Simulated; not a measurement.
# CsTiCl3: a trial structure relaxed

Aim: relax CsTiCl3 from this start, structure listed in a database for this formula (P6_3/mmc, No. 194), and see where it ends.

Method: DFT PBEsol, scalar-relativistic, plane waves, PAW.

1 further run of the same task is left out (it didn't finish).

## (1) The system as given

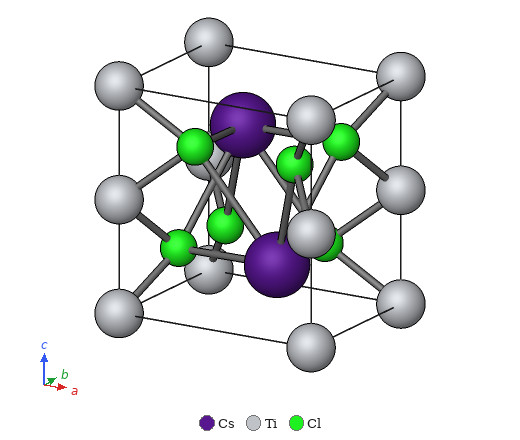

The starting structure, seen slightly off an axis (caesium purple, titanium light grey, chlorine green). Atoms on the faces are drawn again on the opposite ones.

Structure file:

```cif
data_structure
_symmetry_space_group_name_H-M 'P 1'
_symmetry_Int_Tables_number 1
_cell_length_a 7.4012
_cell_length_b 7.4012
_cell_length_c 5.9238
_cell_angle_alpha 90.000
_cell_angle_beta 90.000
_cell_angle_gamma 120.000
_cell_volume 281.02
loop_
_atom_site_label
_atom_site_type_symbol
_atom_site_fract_x
_atom_site_fract_y
_atom_site_fract_z
_atom_site_occupancy
Cs1 Cs 0.66667 0.33333 0.25000 1
Cs2 Cs 0.33333 0.66667 0.75000 1
Ti1 Ti 0.00000 0.00000 0.50000 1
Ti2 Ti 0.00000 0.00000 0.00000 1
Cl1 Cl 0.83951 0.67903 0.75000 1
Cl2 Cl 0.16049 0.83951 0.25000 1
Cl3 Cl 0.67903 0.83951 0.25000 1
Cl4 Cl 0.32097 0.16049 0.75000 1
Cl5 Cl 0.16049 0.32097 0.25000 1
Cl6 Cl 0.83951 0.16049 0.75000 1
```

## (2) Probe: one point at the start

Contents of input.yaml:

```yaml
crystal:
  lattice:
    - [7.4011558891, 0.0, 0.0]
    - [-3.7005779446, 6.4095890174, 0.0]
    - [0.0, 0.0, 5.92382661]
  atoms:
    - { symbol: Cs, position: [0.66666667, 0.33333333, 0.25] }
    - { symbol: Cs, position: [0.33333333, 0.66666667, 0.75] }
    - { symbol: Ti, position: [0.0, 0.0, 0.5], spin: 1.0 }
    - { symbol: Ti, position: [0.0, 0.0, 0.0], spin: 1.0 }
    - { symbol: Cl, position: [0.83951422, 0.67902843, 0.75] }
    - { symbol: Cl, position: [0.16048578, 0.83951422, 0.25] }
    - { symbol: Cl, position: [0.67902843, 0.83951422, 0.25] }
    - { symbol: Cl, position: [0.32097157, 0.16048578, 0.75] }
    - { symbol: Cl, position: [0.16048578, 0.32097157, 0.25] }
    - { symbol: Cl, position: [0.83951422, 0.16048578, 0.75] }
basis:
  ecutwfc: 420
kpoints:
  mp_grid: { grid: [3, 3, 4] }
hamiltonian:
  xc: pbesol
scf:
  occupations: { method: gaussian, width: 0.1 }
  lower_state_search: "off"
output:
  forces: true
  stress: true
  eigenvalues: true
  populations: true
magnetization:
  spin_polarized: true
```

The run is started by

```bash
> dft run input.yaml --threads 1 --pin off --max-ram 2560MiB --backend cpu --events-out ev --progress --plain --runs-dir out
```

Standard output, shortened:

```text
Warning: RAYON_NUM_THREADS=1 ignored (pool sized by the plan → 1); use --threads N
[...]
Pseudopotentials: kind: paw
Pseudopotential: Cs, paw, valence charge 9, recommended cutoff 420 eV (normal), Cs.paw
Pseudopotential: Ti, paw, valence charge 12, recommended cutoff 420 eV (normal), Ti.paw
Pseudopotential: Cl, paw, valence charge 7, recommended cutoff 420 eV (normal), Cl.paw
Functional definition: PBEsol
[...]
Crystal: 10 atoms, lattice volume = 281.017 Å³
Basis set: ecut = 420 eV, 5515 PW (Γ), exchange–correlation on 100×100×80 points (8 copies of the dense FFT grid, shifted against one another)
Bands: 53, of which v1, the nominal top of the filled ones, is band 42 counted from 1 (41 counted from 0)
[...]
  atom   7  Cl     0.29618348     0.17100161    -0.00000000
  atom   8  Cl    -0.29618348    -0.17100161     0.00000000
[...]
--- Stress (GPa, compression-positive) ---
       -1.770462      -0.000000       0.000000
       -0.000000      -1.770462       0.000000
        0.000000       0.000000      -3.909610
  P = ⅓ Tr σ = -2.4835 GPa (-24.835 kbar)
--- Band table (eV; the first three rows and the last of 18) ---
[...]
--- Löwdin populations: 10 sites ---
  site symbol       q [e]    m [muB]
     0     Cs      8.2393     0.0095
     1     Cs      8.2393     0.0095
     2     Ti     11.2736     1.1775
     3     Ti     11.2736     1.1775
     4     Cl      7.4273     0.0079
     5     Cl      7.4273     0.0079
     6     Cl      7.4273     0.0079
     7     Cl      7.4273     0.0079
     8     Cl      7.4273     0.0079
     9     Cl      7.4273     0.0079
  spilling = 0.004887 (of n_electrons = 84.000000)
```

Wall time 23 s (1 thread of Arm Neoverse V2, shared host); peak memory 0.65 GiB.

Site by site:

```
atom  moment in the atom's sphere (μB)  Löwdin electrons
 Cs1                              0.00              8.24
 Cs2                              0.00              8.24
 Ti3                              0.91             11.27
 Ti4                              0.91             11.27
 Cl5                              0.01              7.43
 Cl6                              0.01              7.43
 Cl7                              0.01              7.43
 Cl8                              0.01              7.43
 Cl9                              0.01              7.43
Cl10                              0.01              7.43
```

The Löwdin counts miss 0.41 of the 84 electrons, which the atomic orbitals do not span, so they are no charges.

From the probe: pressure -2.5 GPa, largest force 0.34 eV/Å, gap on this mesh none (metal). By this gap the next run takes a mesh of 6×6×6.

[end of part 1 of 3]
